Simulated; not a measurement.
# Bands by layer and vacuum level of monolayer CoS, part 3 of 3

Aim: the bands that angle-resolved photoemission would see on monolayer CoS, and the vacuum level.

DFT, PBEsol, plane-wave PAW, default files, scalar-relativistic (the session's first sound run).

So far, work function, upper face (eV): step 3 (relaxing the atoms) 4.62; step 4 (layer-resolved bands, DOS and potential) 4.61.

### 5. With LDA

This step: DFT, LDA, plane-wave PAW, default files, scalar-relativistic.

The run is repeated with LDA on the same cell, to see how much the levels hang on the functional.

Contents of input.yaml:

```yaml
crystal:
  lattice:
    - [3.62337525, 0.0, 0.0]
    - [0.0, 3.62337525, 0.0]
    - [0.0, 0.0, 17.355104946]
  atoms:
    - { symbol: S, position: [0.0, 0.5, 0.5677771775] }
    - { symbol: Co, position: [0.5, 0.5, 0.5], spin: 2.0 }
    - { symbol: Co, position: [0.0, 0.0, 0.5], spin: 2.0 }
    - { symbol: S, position: [0.5, 0.0, 0.4322228225] }
magnetization:
  spin_polarized: true
kpoints:
  mp_grid: { grid: [10, 10, 1] }
scf:
  occupations: { method: fermi_dirac, width: 0.05 }
  n_extra_bands: 8
hamiltonian:
  xc: lda
  pseudopotentials: { kind: paw }
output:
  forces: true
  write_potential: true
  volumetric_format: []
  eigenstates:
    kpoints:
      - [0.5, 0.5, 0.0]
      - [0.475, 0.475, 0.0]
      - [0.45, 0.45, 0.0]
      - [0.425, 0.425, 0.0]
      - [0.4, 0.4, 0.0]
      - [0.375, 0.375, 0.0]
      # [... 40 more points ...]
      - [0.5, 0.42857143, 0.0]
      - [0.5, 0.46428571, 0.0]
    e_range: [-8.0, 4.0]
    unfold:
      supercell_matrix: [[1, 0, 0], [0, 1, 0], [0, 0, 1]]
      layers:
        axis: 3
        edges: [0.201743, 0.403413, 0.465428, 0.534572, 0.596586, 0.798256]
```

Run with:

```sh
dft run input.yaml --threads 2 --pin off --max-ram 6144MiB --backend cpu --events-out ev --progress --plain --runs-dir out
```

Numbers of over 12 decimals in the logs are rounded to 6 here.

The log of the run:

```text
[...]
Crystal: 4 atoms, lattice volume = 227.853 Å³
Basis set: ecut = 420 eV, 4419 PW (Γ)
Bands: 31, of which v1, the nominal top of the filled ones, is band 23 counted from 1 (22 counted from 0)
Symmetry: 16 space group operations
[...]
k-points: 21 of 100
[...]
Starting moments: Σ|m| = 4 μB on 2 of 4 sites
[...]
SCF iter   1: F=—  HF=-11863.559709 eV  |F-HF|=—  |Δ(HF+E_count)|=         —  Δρ=6.53e-2 (↑6.53e-2 ↓4.86e-2)  dr2=1.73e0  dr2_m=6.51e0  M=1.174 μB ∫|m|=1.272 μB  β_m=0.30  ethr=3.10e-3  ⟨swp⟩=10.5  Hψ=7787  notcnv=0  defer=9
[...]
SCF iter  11: F=-11866.424192 eV  HF=-11866.424192 eV  |F-HF|=1.09e-11  |Δ(HF+E_count)|=  4.33e-10  Δρ=4.23e-8 (↑3.57e-8 ↓4.23e-8)  dr2=3.97e-12  dr2_m=3.79e-13  M=0.985 μB ∫|m|=1.009 μB  ethr=1.00e-12  ⟨swp⟩=6.5  Hψ=6837  notcnv=0
SCF 1 converged in 11 iterations: F = -11866.424192 eV  dr2 = 3.97e-12
[...]
SCF converged after 11 iterations
Magnetization: 0.9852 μB (23.4926 up, 22.5074 down)
Absolute magnetization: 1.0088 μB (∫|ρ↑−ρ↓|, with the PAW one-centre terms)
[...]
Per-site moments (μB) at R_I (Å): [(0.022745, 0.891024), (0.447000, 0.891024), (0.447000, 0.891024), (0.022745, 0.891024)]
Free energy (F): -11866.424192 eV
[...]
Internal energy: -11866.401902 eV  (E = F + TS)
E sigma→0 (E₀):  -11866.413047 eV
Entropy (-TS):   -0.022290 eV (-5.573 meV/atom)
Fermi energy:    -0.595371 eV
[...]
--- Forces (eV/Å), atoms counted from 1 ---
  atom   1  S      0.00000000     0.00000000    -0.42943044
  atom   2  Co     0.00000000     0.00000000    -0.00000000
  atom   3  Co    -0.00000000     0.00000000     0.00000000
  atom   4  S      0.00000000     0.00000000     0.42943044
  max |Σ_I F_I| component: 5.55e-17 eV/Å
--- Band table (eV; the first three rows and the last of 42) ---
  k-point 0 ↑: bands = [... 19 lower, -1.7426, -1.4915, -1.4915, -1.3048, 0.0553, 0.9346, 0.9346, 2.5703, ... 4 higher]
  k-point 1 ↑: bands = [... 19 lower, -1.7810, -1.7193, -1.7053, -1.0885, 0.0831, 0.6869, 0.9093, 2.8464, ... 4 higher]
  k-point 2 ↑: bands = [... 19 lower, -2.0543, -2.0517, -1.9024, -0.7894, 0.0985, 0.2806, 0.8293, 3.4221, ... 4 higher]
  k-point 20 ↓: bands = [... 19 lower, -3.0496, -1.8655, -1.8655, -1.8205, -1.8205, -0.3703, -0.3703, 4.7982, ... 4 higher]
```

Elapsed: 32 s, on 2 threads of Arm Neoverse V1, shared host; peak memory 0.6 GiB; 62 s of CPU time.

This step gave:

- free energy: -11866.4242 eV
- energy at zero smearing: -11866.4130 eV
- smearing term TS: 0.02229 eV
- Fermi energy: -0.5954 eV
- magnetization: 0.9852 μB
- absolute magnetization: 1.009 μB
- site moments: 0.02274, 0.4470, 0.4470, 0.02274 μB
- work function, upper face: 4.803 eV
- work function, lower face: 4.803 eV

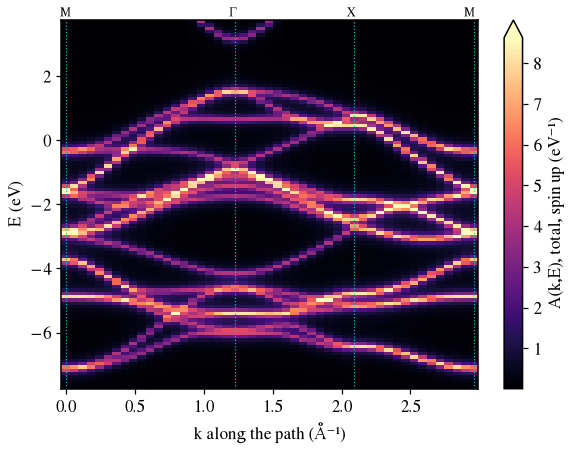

A(k,E), total, spin up over k along the path and E. Zero: Fermi level.

Peaks of A(k,E) at the labelled points: for each region the eleven nearest the zero at most, each over 6 % of that point's highest, and the highest may be left out; weight and spread sum the levels within three half widths or 0.3 eV, so near peaks share levels. Peaks of the spectral function, the first 40 of 97 rows:

```
point  weight on  E (eV)  A (1/eV)  weight near the peak  rms spread of levels (eV)
    M      total   -4.86     11.15                     4                      0.055
    M      total   -4.78      11.2                     4                      0.055
    M      total   -3.72     15.32                     4                      0.019
    M      total   -2.88      16.2                     6                      0.121
    M      total   -2.62     11.18                     8                      0.179
    M      total   -2.46     10.37                     4                      0.083
    M      total   -1.64      10.8                     4                      0.073
    M      total    -1.5      11.5                     8                      0.172
    M      total   -1.24     15.85                     6                      0.121
    M      total   -0.34     8.297                     2                          0
    M      total    0.22     8.205                     2                          0
    M        top    -7.1     0.309                 0.118                      0.062
    M        top      -7     0.315                 0.118                      0.062
    M        top   -4.84     0.538                 0.192                      0.055
    M        top   -4.78     0.552                 0.192                      0.055
    M        top   -3.72     2.598                 0.691                      0.019
    M        top   -2.88     0.481                 0.183                      0.127
    M        top   -2.62     0.371                 0.224                      0.171
    M        top    -1.5     0.348                 0.157                      0.139
    M        top   -1.22     0.332                 0.156                      0.138
    M     middle   -4.86     3.691                 1.291                      0.055
    M     middle   -4.78     3.593                 1.291                      0.055
    M     middle   -3.72     5.506                 1.413                      0.019
    M     middle   -2.88     11.36                 4.174                       0.12
    M     middle   -2.62     7.672                  5.64                      0.181
    M     middle   -2.46      7.48                 2.818                      0.083
    M     middle   -1.64     8.887                 3.109                      0.072
    M     middle    -1.5      8.43                 6.259                      0.174
    M     middle   -1.26      12.5                 4.534                      0.117
    M     middle   -0.34     7.277                 1.762                          0
    M     middle    0.22     7.218                 1.764                          0
    Γ      total   -1.76     4.695                     1                          0
    Γ      total    -1.4     8.807                     3                      0.122
    Γ      total   -1.04      8.74                     5                      0.114
    Γ      total   -0.88     13.39                     6                      0.141
    Γ      total   -0.72     8.764                     6                      0.142
    Γ      total   -0.58        10                     4                      0.115
    Γ      total       0     4.516                     1                          0
    Γ      total    0.66     5.231                     2                      0.073
    Γ      total    0.78     5.201                     2                      0.073
```

From the Fermi level. Planar mean, electrostatic potential against z:

```csv
z (Å),"planar mean, electrostatic potential (eV)"
0,4.80
1,4.80
2,4.80
3,4.80
4,4.80
5,4.79
6,4.51
7,-1.57
8,-9.39
9,-14.9
10,-4.52
11,3.88
12,4.77
13,4.80
14,4.80
15,4.80
16,4.80
17,4.80
```

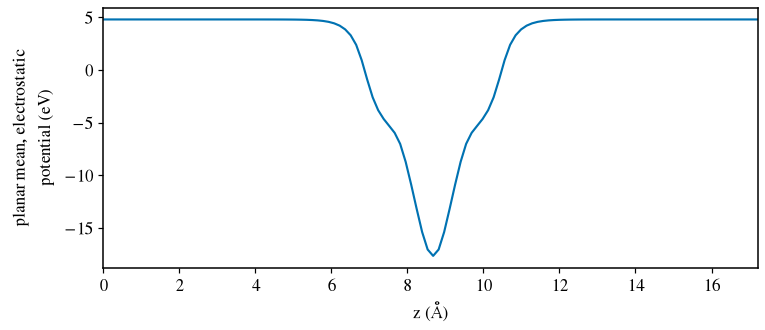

Planar mean, electrostatic potential against z.

Levels are drawn here with a half width of 0.08 eV, so heights of A(k,E) don't compare between steps with other widths.

Side by side:

```csv
quantity,this run,base run,difference
"work function, upper face (eV)",4.8027,4.6149,0.188
"work function, lower face (eV)",4.8027,4.6149,0.188
```

The two runs differ clearly in the work function, upper face: 4.80 eV against 4.61 eV.

The cell carries a net spin moment of 0.99 μB and an absolute one of 1.01 μB.

### 6. Maps in the surface zone

This step: DFT, PBEsol, plane-wave PAW, default files, scalar-relativistic.

Analysers record intensity over the zone at fixed energy, so the same weights are taken on a square grid of wave vectors.

input.yaml, the sections that differ from step 5:

```yaml
hamiltonian:
  xc: pbesol
  pseudopotentials: { kind: paw }
output:
  forces: true
  write_potential: true
  volumetric_format: []
  eigenstates:
    kpoints:
      - [0.3800711, 0.3800711, 0.0]
      - [0.4575622, 0.3800711, 0.0]
      - [-0.4649467, 0.3800711, 0.0]
      - [-0.3874556, 0.3800711, 0.0]
      - [-0.3099645, 0.3800711, 0.0]
      - [-0.2324734, 0.3800711, 0.0]
      # [... 37 more points ...]
      - [0.0, -0.0774911, 0.0]
      - [0.0, 0.0, 0.0]
    e_range: [-3.0, 1.5]
    unfold:
      supercell_matrix: [[1, 0, 0], [0, 1, 0], [0, 0, 1]]
      layers:
        axis: 3
        edges: [0.201743, 0.403413, 0.465428, 0.534572, 0.596586, 0.798256]
# crystal, magnetization, kpoints, scf: as in step 5
```

The log of the run:

```text
[...]
Crystal: 4 atoms, lattice volume = 227.853 Å³
Basis set: ecut = 420 eV, 4419 PW (Γ), exchange–correlation on 50×50×240 points (8 copies of the dense FFT grid, shifted against one another)
Bands: 31, of which v1, the nominal top of the filled ones, is band 23 counted from 1 (22 counted from 0)
Symmetry: 16 space group operations
[...]
k-points: 21 of 100
[...]
Starting moments: Σ|m| = 4 μB on 2 of 4 sites
[...]
SCF iter   1: F=—  HF=-11954.832725 eV  |F-HF|=—  |Δ(HF+E_count)|=         —  Δρ=6.32e-2 (↑6.32e-2 ↓4.60e-2)  dr2=1.67e0  dr2_m=5.97e0  M=1.260 μB ∫|m|=1.390 μB  β_m=0.30  ethr=3.10e-3  ⟨swp⟩=10.5  Hψ=7771  notcnv=0  defer=8
[...]
SCF iter  10: F=-11957.606837 eV  HF=-11957.606837 eV  |F-HF|=4.95e-9  |Δ(HF+E_count)|=   1.70e-7  Δρ=2.88e-7 (↑2.63e-7 ↓2.88e-7)  dr2=2.83e-10  dr2_m=1.59e-11  M=1.041 μB ∫|m|=1.079 μB  ethr=4.71e-11  ⟨swp⟩=16.5  Hψ=10407  notcnv=0
SCF 1 converged in 10 iterations: F = -11957.606837 eV  dr2 = 2.83e-10
[...]
SCF converged after 10 iterations
Magnetization: 1.0408 μB (23.5204 up, 22.4796 down)
Absolute magnetization: 1.0788 μB (∫|ρ↑−ρ↓|, with the PAW one-centre terms)
[...]
Per-site moments (μB) at R_I (Å): [(0.023467, 0.891024), (0.478280, 0.891024), (0.478280, 0.891024), (0.023467, 0.891024)]
Free energy (F): -11957.606837 eV
[...]
Internal energy: -11957.587902 eV  (E = F + TS)
E sigma→0 (E₀):  -11957.597369 eV
Entropy (-TS):   -0.018935 eV (-4.734 meV/atom)
Fermi energy:    -0.407019 eV
[...]
--- Forces (eV/Å), atoms counted from 1 ---
  atom   1  S      0.00000000     0.00000000    -0.02518008
  atom   2  Co     0.00000000     0.00000000     0.00000000
  atom   3  Co     0.00000000     0.00000000     0.00000000
  atom   4  S      0.00000000     0.00000000     0.02518008
  max |Σ_I F_I| component: 0.00e0 eV/Å
--- Band table (eV; the first three rows and the last of 42) ---
  k-point 0 ↑: bands = [... 19 lower, -1.5676, -1.2977, -1.2977, -1.1885, 0.2536, 1.1183, 1.1183, 2.8331, ... 4 higher]
  k-point 1 ↑: bands = [... 19 lower, -1.6059, -1.5545, -1.5128, -0.9423, 0.2811, 0.8770, 1.0924, 3.0975, ... 4 higher]
  k-point 2 ↑: bands = [... 19 lower, -1.8937, -1.8636, -1.7263, -0.6367, 0.2931, 0.4754, 1.0105, 3.6550, ... 4 higher]
  k-point 20 ↓: bands = [... 19 lower, -2.8118, -1.6410, -1.6410, -1.6284, -1.6284, -0.1041, -0.1041, 5.0340, ... 4 higher]
```

Elapsed: 27 s, on 2 threads; peak memory 0.61 GiB; 53 s of CPU time.

This step gave:

| Item | Value |
| --- | --- |
| free energy | -11957.6068 eV |
| energy at zero smearing | -11957.5974 eV |
| smearing term TS | 0.01893 eV |
| Fermi energy | -0.4070 eV |
| magnetization | 1.041 μB |
| absolute magnetization | 1.079 μB |
| site moments | 0.02347, 0.4783, 0.4783, 0.02347 μB |
| work function, upper face | 4.615 eV |
| work function, lower face | 4.615 eV |

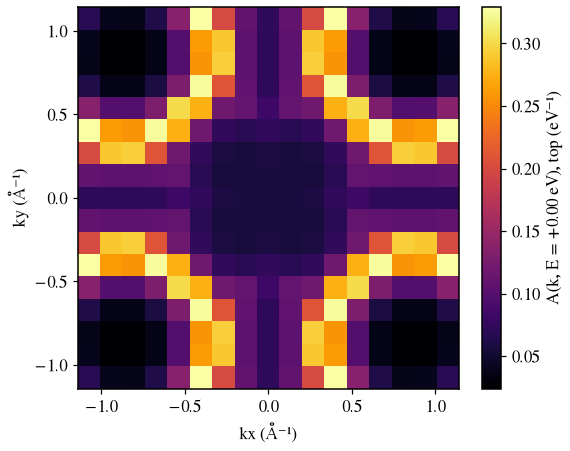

A(k, E = +0.00 eV), top over kx and ky. Zero: Fermi level; centre [0, 0, 0]; axes [1, 0, 0], [0, 1, 0].

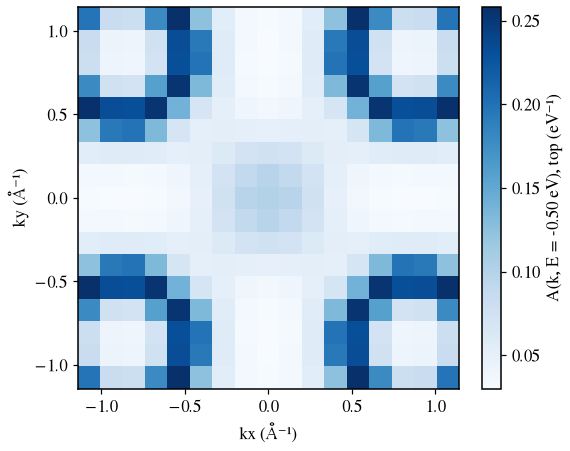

A(k, E = -0.50 eV), top over kx and ky. Zero: Fermi level; centre [0, 0, 0]; axes [1, 0, 0], [0, 1, 0].

Levels are drawn here with a half width of 0.2 eV, so heights of A(k,E) don't compare between steps with other widths.

In the map at +0.00 eV the intensity peaks 1.15 Å⁻¹ from the map's centre (the map runs past the first zone), and 50 % of the points pass 30 % of that peak; the grid step of 0.13 Å⁻¹ is coarse against sharp contours.

### 7. Other settings

This step: DFT, PBEsol, plane-wave PAW, default files, with spin-orbit coupling; changed: scf.mixing.algorithm = "msr1", scf.mixing.beta = 0.05, hamiltonian.pseudopotentials = {"kind": "paw_fr"}, magnetization = {"noncollinear": true, "spin_orbit": true}, kpoints.mp_grid.shift = [0.5, 0.5, 0.0].

Some settings are changed to see whether the read-outs move.

Contents of input.yaml:

```yaml
crystal:
  lattice:
    - [3.62337525, 0.0, 0.0]
    - [0.0, 3.62337525, 0.0]
    - [0.0, 0.0, 17.355104946]
  atoms:
    - { symbol: S, position: [0.0, 0.5, 0.5677771775] }
    - { symbol: Co, position: [0.5, 0.5, 0.5], spin: 2.0, spin_axis: [0, 0, 1] }
    - { symbol: Co, position: [0.0, 0.0, 0.5], spin: 2.0, spin_axis: [0, 0, 1] }
    - { symbol: S, position: [0.5, 0.0, 0.4322228225] }
magnetization:
  noncollinear: true
  spin_orbit: true
kpoints:
  mp_grid: { grid: [10, 10, 1], shift: [0.5, 0.5, 0.0] }
scf:
  occupations: { method: fermi_dirac, width: 0.05 }
  n_extra_bands: 8
  mixing: { algorithm: msr1, beta: 0.05 }
hamiltonian:
  xc: pbesol
  pseudopotentials: { kind: paw_fr }
output:
  forces: true
  write_potential: true
  volumetric_format: []
  dos:
    projected: true
    de: 0.05
    e_range: [-30, 12]
    method: { smearing: { sigma: 0.15, scheme: gaussian } }
```

The log of the run:

```text
[...]
Crystal: 4 atoms, lattice volume = 227.853 Å³
Basis set: ecut = 420 eV, 4419 PW (Γ), exchange–correlation on 50×50×240 points (8 copies of the dense FFT grid, shifted against one another)
Bands: 54, of which v1, the nominal top of the filled ones, is band 46 counted from 1 (45 counted from 0)
Symmetry: 8 space group operations + 8 with time reversal
[...]
k-points: 15 of 100 (time reversal used)
Projection manifold: j_resolved (fully-relativistic pseudo-atomic orbitals)
[...]
Starting moments: Σ|m| = 4 μB on 2 of 4 sites
[...]
SCF iter   1: F=—  HF=-11959.012020 eV  |F-HF|=—  |Δ(HF+E_count)|=         —  Δρ=8.32e-2  dr2=9.87e0  dr2_m=3.61e0  ethr=3.10e-3  |M|=1.64e0 ∫|m|=1.79e0 μB  |m|>n=1.8e-1 m-floor=1.8e-1 τ_xc=0.0e0 mc-row=1.8e-1  β_m=0.05  ⟨swp⟩=14.1  Hψ=5075  notcnv=0
[...]
SCF iter  15: F=—  HF=-11957.846389 eV  |F-HF|=—  |Δ(HF+E_count)|=   1.77e-2  Δρ=4.72e-2  dr2=1.72e-4  dr2_m=1.16e0  ethr=9.44e-8  |M|=1.53e0 ∫|m|=1.67e0 μB  |m|>n=3.5e-1 m-floor=3.5e-1 τ_xc=3.7e-4 mc-row=3.5e-1 uncertified=4030  β_m=0.05  ⟨swp⟩=2.1  Hψ=1526  notcnv=0
[...]
spin-set hold released at iteration 15 (site moments' squared step at or under half its running peak, from the soft ceiling on): the magnetisation degrees of freedom join the quasi-Newton model from the next iteration; the mixer history was flushed
SCF iter  16: F=—  HF=-11957.862851 eV  |F-HF|=—  |Δ(HF+E_count)|=   1.65e-2  Δρ=4.57e-2  dr2=1.51e-4  dr2_m=1.09e0  ethr=9.44e-8  |M|=1.51e0 ∫|m|=1.65e0 μB  |m|>n=3.5e-1 m-floor=3.5e-1 τ_xc=3.5e-4 mc-row=3.5e-1 uncertified=4066  β_m=0.35  ⟨swp⟩=2.5  Hψ=1558  notcnv=0
[...]
SCF iter  25: F=-11958.103886 eV  HF=-11958.103886 eV  |F-HF|=1.38e-10  |Δ(HF+E_count)|=   3.71e-9  Δρ=6.94e-7  dr2=1.40e-10  dr2_m=2.52e-10  ethr=6.82e-12  |M|=9.34e-1 ∫|m|=9.81e-1 μB  |m|>n=0.0e0 m-floor=0.0e0 τ_xc=1.1e-4 mc-row=0.0e0 uncertified=24  ⟨swp⟩=6.3  Hψ=5173  notcnv=0
SCF 1 converged in 25 iterations: F = -11958.103886 eV  dr2 = 1.40e-10
[...]
SCF converged after 25 iterations
Magnetization: |M| = 0.9338 μB,  M = (+0.0000, +0.0000, +0.9338) μB
Absolute magnetization: 0.9808 μB (∫|m|, with the PAW one-centre terms)
  site 0: m = (-0.0000, -0.0000, +0.0182) μB, |m| = 0.0182 μB  (R = 0.89 Å)
  site 1: m = (-0.0000, -0.0000, +0.4383) μB, |m| = 0.4383 μB  (R = 0.89 Å)
  site 2: m = (+0.0000, +0.0000, +0.4383) μB, |m| = 0.4383 μB  (R = 0.89 Å)
  site 3: m = (+0.0000, +0.0000, +0.0182) μB, |m| = 0.0182 μB  (R = 0.89 Å)
Free energy (F): -11958.103886 eV
[...]
Internal energy: -11958.081184 eV  (E = F + TS)
E sigma→0 (E₀):  -11958.092535 eV
Entropy (-TS):   -0.022702 eV (-5.675 meV/atom)
Fermi energy:    -0.412110 eV
[...]
--- Forces (eV/Å), atoms counted from 1 ---
  atom   1  S     -0.00000000    -0.00000000    -0.00259106
  atom   2  Co    -0.00000000    -0.00000000     0.00000000
  atom   3  Co    -0.00000000    -0.00000000    -0.00000000
  atom   4  S     -0.00000000    -0.00000000     0.00259106
  max |Σ_I F_I| component: 1.08e-17 eV/Å
--- Band table (eV; the first three rows and the last of 15) ---
  k-point 0: bands = [... 42 lower, -1.0745, -1.0271, -1.0205, -0.2906, 0.2834, 0.4081, 1.0497, 1.0599, ... 4 higher]
  k-point 1: bands = [... 42 lower, -1.3271, -1.2337, -0.7965, -0.1639, 0.3072, 0.4563, 0.6739, 0.9239, ... 4 higher]
  k-point 2: bands = [... 42 lower, -1.5347, -1.4862, -0.5088, 0.0227, 0.2754, 0.3121, 0.4540, 0.5726, ... 4 higher]
  k-point 14: bands = [... 42 lower, -1.8616, -1.7388, -1.6981, -1.6472, -1.5195, -1.3988, -0.7640, -0.7168, ... 4 higher]
```

Elapsed: 1.8 min, on 2 threads; peak memory 1 GiB.

Numbers from this step:

```
free energy               : -11958.1039 eV
energy at zero smearing   : -11958.0925 eV
smearing term TS          : 0.02270 eV
Fermi energy              : -0.4121 eV
magnetization             : 0.9338 μB
absolute magnetization    : 0.9808 μB
symmetry operations       : 8
DOS at the Fermi level    : 2.760 states/eV/cell
work function, upper face : 4.620 eV
work function, lower face : 4.620 eV
```

Simulated valence spectra by photon energy, shown to 13 eV, since a deeper line would dwarf them at some energies; the 100 % can be that line's tail at the edge; this run's widths, added to any smearing of the DOS itself: Gaussian 0.1 eV, Lorentzian 0.05 eV plus 0.08 an eV of depth. Table of intensity by binding energy, zero at the Fermi level; values in % of the maximum within 13 eV:

| binding energy (eV) | 21.2 eV | 60 eV | 1253.6 eV | 1486.7 eV | 9251.7 eV |
| --- | --- | --- | --- | --- | --- |
| 0 | 19.5 | 16.3 | 17.5 | 17.8 | 19.0 |
| 2 | 64.5 | 80.6 | 80.7 | 80.7 | 69.8 |
| 4 | 28.0 | 15.7 | 19.0 | 19.7 | 29.4 |
| 6 | 38.7 | 15.5 | 23.3 | 25.2 | 82.0 |
| 8 | 3.28 | 1.49 | 2.41 | 2.66 | 11.5 |
| 10 | 0.813 | 0.562 | 1.35 | 1.58 | 10.8 |
| 12 | - | 0.804 | 3.16 | 3.90 | 33.6 |

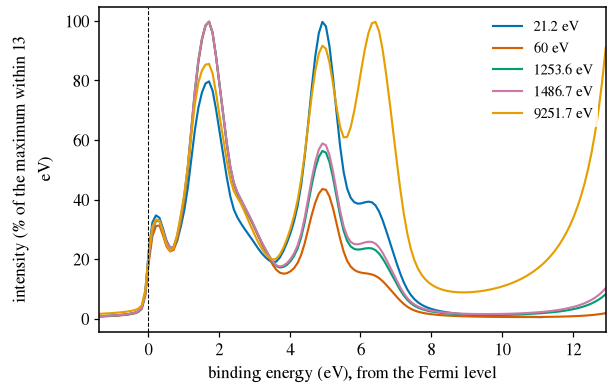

Intensity, plotted against binding energy.

Spectra as before, but with a recipe of its own (widths, and in some runs the light), which changes peak heights and what is resolved: Gaussian 0.1 eV, Lorentzian 0.05 eV plus 0.08 times the binding energy, unpolarised light, analyser at 60°, emission 75° from the normal, Fermi edge at 300 K; some photon energies differ too.

The two runs compared:

| quantity | this run | base run | difference |
| --- | --- | --- | --- |
| work function, upper face (eV) | 4.6204 | 4.6149 | 0.00550 |
| work function, lower face (eV) | 4.6204 | 4.6149 | 0.00550 |
| DOS at the Fermi level (states/eV/cell) | 2.7597 | 2.437 | 0.323 |

The work function move by 0.01 eV at most against the base run, so this change doesn't matter for them.

### 8. Results

```
work function : 4.61 eV
```

In words: The Fermi level of monolayer CoS lies 4.61 eV below the vacuum. At 21.2 eV the valence spectrum has its highest listed peaks within 10.8 eV at 1.7 eV (Co 3d), 5.0 eV (S 3p) and 6.4 eV (S 3p). At 1486.7 eV the valence spectrum has its highest listed peaks within 13 eV at 0.3 eV (Co 3d), 1.7 eV (Co 3d), 5.0 eV (mixed, S 3p leading) and 6.4 eV (mixed, S 3p leading), and the deeper S 3s line at 14.0 eV is higher still. The shell named is the one with most of the intensity, cross sections included, not always the one with most states there. In the main run, from 1486.7 eV towards hard X-rays the S 3s share grows by 37 points, as its cross section falls more slowly with photon energy than those of the shells it gains on. With LDA, the work function moves from 4.61 to 4.80 eV. The state is magnetic, reached from one typed start. The structure comes from a computed Materials Project entry, not from a measurement. The in-plane lattice is the parent's, not this functional's own. Small or evenly spaced maxima in the DOS and spectra can be ripples of the k-mesh. The metal moments are parallel here, while many such compounds order antiferromagnetically, which changes gaps and band edges.

[Logs are printed without paths, hosts, clocks, repeated set-up lines and the standing remarks that a program may print on its own settings, such as how far it seeks lower states.]

[Hosts, paths, dates, database ids (printed as entryN), source tags and the programs' standing remarks are cut or masked in the printed files.]

[Maps of the electrostatic potential energy from the program leave out the sawtooth potential of an applied field or a dipole correction, so their vacuum need not be flat; work functions include it.]
